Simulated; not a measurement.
# Fe (P6_3/mmc, 2 atoms in the cell): heat capacity C_V against temperature, fitted and tested on a withheld row

This is not the structure that Fe takes at ambient pressure and room temperature (bcc); it is a model or a phase of other conditions.

System: Fe (P6_3/mmc, 2 atoms in the cell), 2 Fe in the cell. Cell as run: a = 2.429, b = 2.429, c = 3.840 Å, angles 90.0, 90.0, 120.0°, 2 atoms. From the study “Fe (P6_3/mmc, 2 atoms in the cell): phonons and vibrational spectra”.

Method: DFT PBEsol, scalar-relativistic, plane waves, PAW; PAW set soft_1. Settings shared by all rows: cutoff 420 eV, 24×24×12 k-mesh, 6×6×4 q-mesh, Methfessel-Paxton occupations, smearing width 0.2 eV, PAW set soft 1. This run has no spin polarisation, although Fe can carry a moment. The program's warnings: eigensolver not converged. The phonon runs are without spin polarisation, although Fe often carries a moment. A phonon run warned that its eigensolver left some bands unconverged in a pass. These are harmonic frequencies at zero temperature: anharmonic shifts, linewidths and thermal expansion are left out.

Harmonic thermodynamic functions per atom, from the density of states. Interpolated from a 6×6×4 q mesh.

Results; the value marked ? is withheld:

```
temperature (K)  heat capacity C_V (J/mol-atom/K)
              0                              0.00
             50                              1.47
            100                              9.08
            200                             18.67
            300                             21.84
            400                             23.13
            500                             23.76
            600                                 ?
            700                             24.33
            800                             24.47
            900                             24.57
           1000                             24.64
```

**Question.** Choose a law, fit it, and give the withheld heat capacity C_V (temperature = 600 K).

**Law.** At high temperature the harmonic heat capacity approaches 3R as C_V = 3R (1 − Θ²/20T² + b/T⁴), a parabola in 1/T², with Θ the second-moment Debye temperature. Only rows above 0.85 × 3R are used. In symbols, C_V = c0 + c1 w + c2 w², w = 10⁴/T², with heat capacity C_V in J/mol-atom/K.

**Fit.** Least squares on 7 rows gives c0 = 24.9409, c1 = -30.3889 and c2 = 22.346.

```csv
temperature (K),w,computed,fit,computed − fit
300,0.11111,21.84,21.840,0.000
400,0.0625,23.13,23.129,0.001
500,0.04,23.76,23.761,-0.001
700,0.020408,24.33,24.330,0.000
800,0.015625,24.47,24.472,-0.002
900,0.012346,24.57,24.569,0.001
1000,0.01,24.64,24.639,0.001
```

The intercept, 24.94, stands against 3R = 24.94 J/(mol K). From the linear term, Θ = √(−20 × 10⁴ c1 / c0) = 494 K.

**Prediction.** At temperature = 600 K, w = 0.027778, so the law predicts 24.114 J/mol-atom/K. The computed value is 24.11 J/mol-atom/K, within one unit of its last digit of the prediction. The row lies between fitted rows, so this is an interpolation. The miss is of the size of the rounding of the printed values.

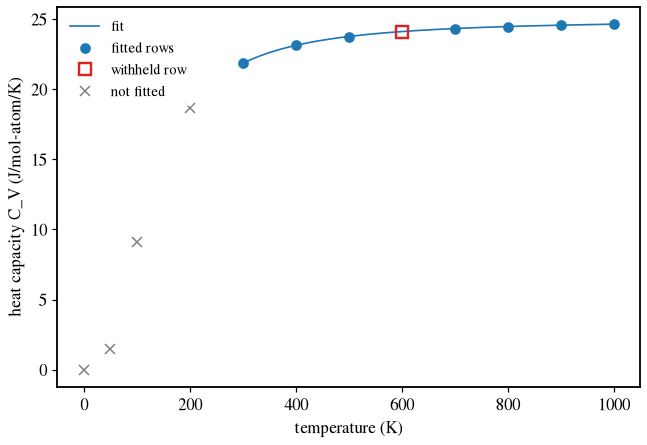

The rows, the fitted law and the withheld row.

Run time: 34 min on 4 threads of Arm Neoverse V2, shared host (DFPT phonons, PBEsol, Fe, 2 atoms, k-mesh 24×24×12, cutoff 420 eV, q-mesh 6×6×4).

[Logs are printed without paths, hosts, clocks, repeated set-up lines and the standing remarks that a program may print on its own settings, such as how far it seeks lower states.]

[Hosts, paths, dates, database ids (printed as entryN), source tags and the programs' standing remarks are cut or masked in the printed files.]
